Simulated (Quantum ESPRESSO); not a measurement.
# How the atoms sit in LaS

LaS, cubic, space group Fm3̄m (No. 225); a = 5.799 Å. The picture shows the structure after relaxing cell and atoms with PBEsol in Quantum ESPRESSO.

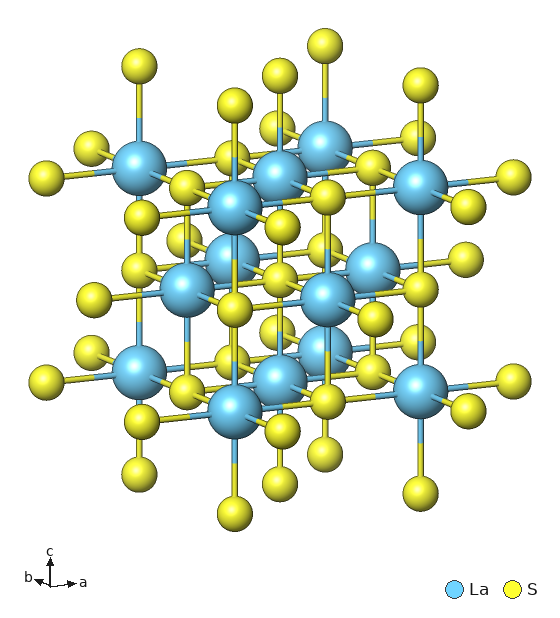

Atoms beyond the cell are drawn where they complete the neighbours of those inside.

**By how many S atoms is La surrounded, and in which shape?** Six S, at the corners of a regular octahedron, 2.90 Å away.

**And seen from S: to which atoms is it bound?** To six La.

**Which formula do these two numbers give?** Each La has 6 bonds to S and each S has 6 to La, so there is 6/6 = 1 S for each La: LaS.

The run (Quantum ESPRESSO's pw.x, cell relaxation, PBEsol, LaS, 2 atoms, k-mesh 8×8×8, cutoff 1142.9 eV) took 2.8 min on 3 MPI ranks of Intel Xeon at 2.80GHz (Skylake/Cascade Lake), shared host.

[This study's Quantum ESPRESSO runs used version 7.5.]
